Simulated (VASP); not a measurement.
# Band structure of RbCl

RbCl (space group Fm3̄m, No. 225); a = 6.579 Å. The bands below were calculated in VASP with the r²SCAN functional and spin–orbit coupling (a plane-wave cutoff of 350 eV and 6 × 6 × 6 k-points). Dots are the computed points. Zero is the top of the valence band.

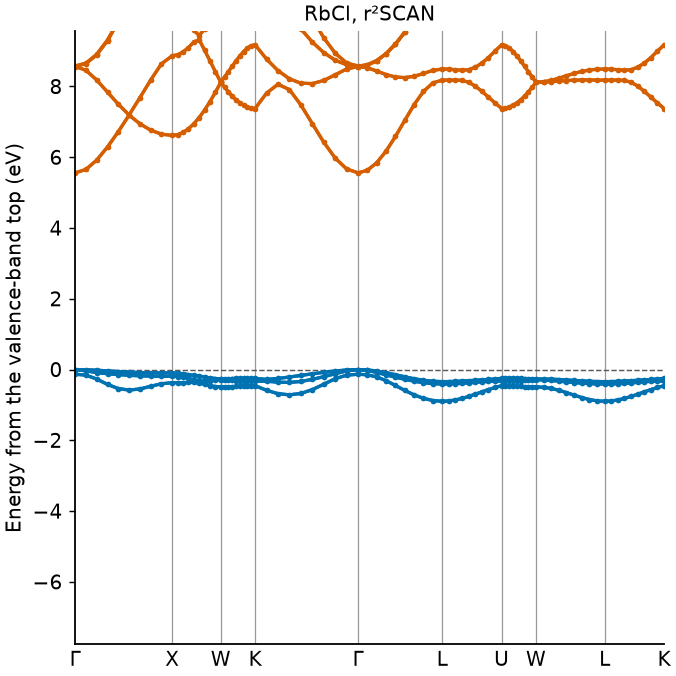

Both band edges lie at Γ on this path. The smallest gap on the path, 5.56 eV, is a vertical one to within 0.01 eV. The top valence bands (3 of them) reach down to −0.9 eV.

Run time: 1.9 min on 4 MPI ranks of Intel Xeon 6975P-C (Granite Rapids), shared host (VASP, SCF and bands, r2SCAN, spin-orbit, RbCl, 2 atoms, k-mesh 6×6×6, cutoff 350 eV).
